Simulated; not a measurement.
Take the following structure.

```
Sn O
1.0
     4.82744    0.00000    0.00000
     0.00000    4.82744    0.00000
     0.00000    0.00000    3.23817
Sn O
2 4
Direct
  0.00000 0.00000 0.00000
  0.50000 0.50000 0.50000
  0.80658 0.80658 0.50000
  0.30658 0.69342 0.00000
  0.69342 0.30658 0.00000
  0.19342 0.19342 0.50000
```

Question: Interpret the file: composition, symmetry and coordination.

Answer: The stoichiometry is SnO2. The lattice is primitive tetragonal and the space group P4_2/mnm (No. 136). It belongs to the family called rutile. Content of the cell: 2 Sn, 4 O (Z = 2). Sn is linked to six O in a distorted octahedral arrangement at 2.09 Å. The O atoms are each bonded to three Sn at 2.09 Å. The bonds build a three-dimensional framework.

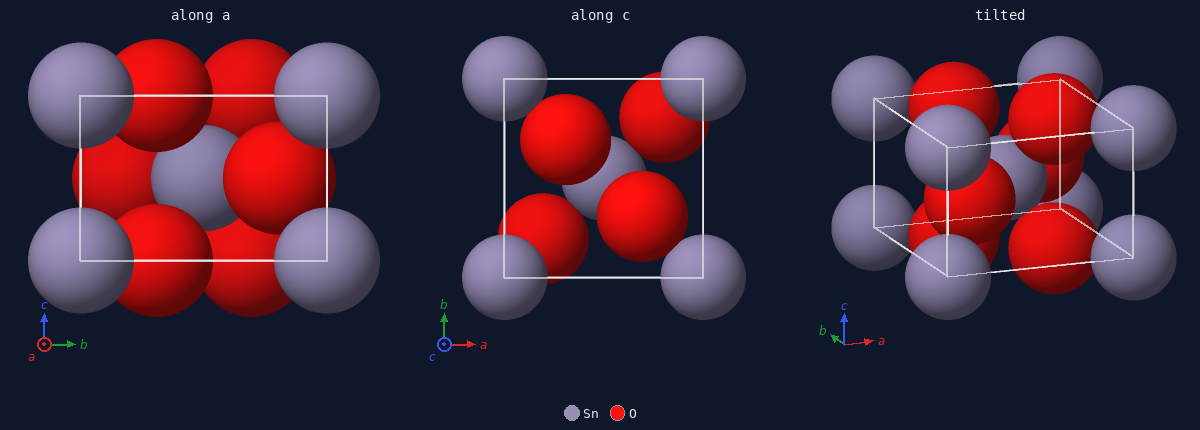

Shown here is a space-filling view of the crystal, taken along the a axis, along the c axis and slightly off an axis. Thin lines show the conventional unit cell, with boundary atoms drawn in all their periodic places. Colours: tin purple, oxygen red.

The initial geometry was a structure listed in the Materials Project, with elements exchanged, so it need not be a known form of the compound. Earlier steps of the study may have refined or changed the cell and positions. The program was used for an electronic-structure calculation on it.

Time and hardware: the run behind this (12 atoms in its input, 2 SCF iterations) took 32 s (wall time) on 2 threads of Arm Neoverse V2, with a peak memory of 0.85 GiB. Launch command: `dft run input.yaml --threads 2 --pin off --max-ram 5120MiB --backend cpu --events-out ev --progress --plain --runs-dir out`. The host was shared with other jobs. The program was a development build.
